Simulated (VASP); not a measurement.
# ZnS and ZnSe side by side

ZnS and ZnSe in one structure type (F4̄3m), both computed with PBE in VASP. They differ in one element alone, S and Se, which stand in one column of the periodic table. Each panel has its zero at its own valence-band top.

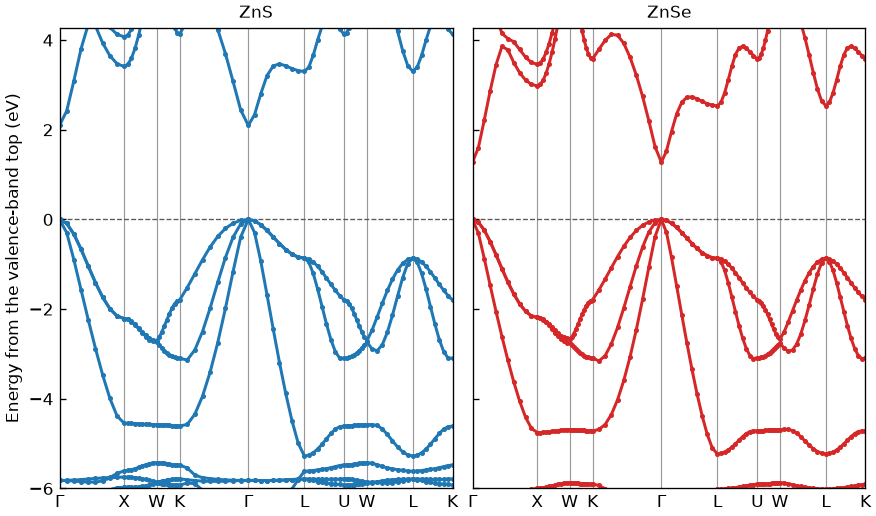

```
compound  a (Å)  gap on the path (eV)    kind  valence top  conduction bottom
     ZnS   5.41                  2.10  direct            Γ                  Γ
    ZnSe   5.67                  1.28  direct            Γ                  Γ
```

From ZnS to ZnSe the gap falls, from 2.10 to 1.28 eV. Both gaps are direct on this path. Spin–orbit coupling is left out, which matters most for the heaviest of them.

Measured cost of the runs behind these results (VASP, SCF and bands, PBE, 2 atoms, cutoff 350 eV), on shared hosts:

| formula | k-mesh | hardware | wall time |
| --- | --- | --- | --- |
| ZnS | 8×8×8 | 4 MPI ranks of Intel Xeon 6975P-C (Granite Rapids) | 3.6 s |
| ZnSe | 6×6×6 | 8 MPI ranks of AMD EPYC 7R43 (Zen 3) | 7 s |
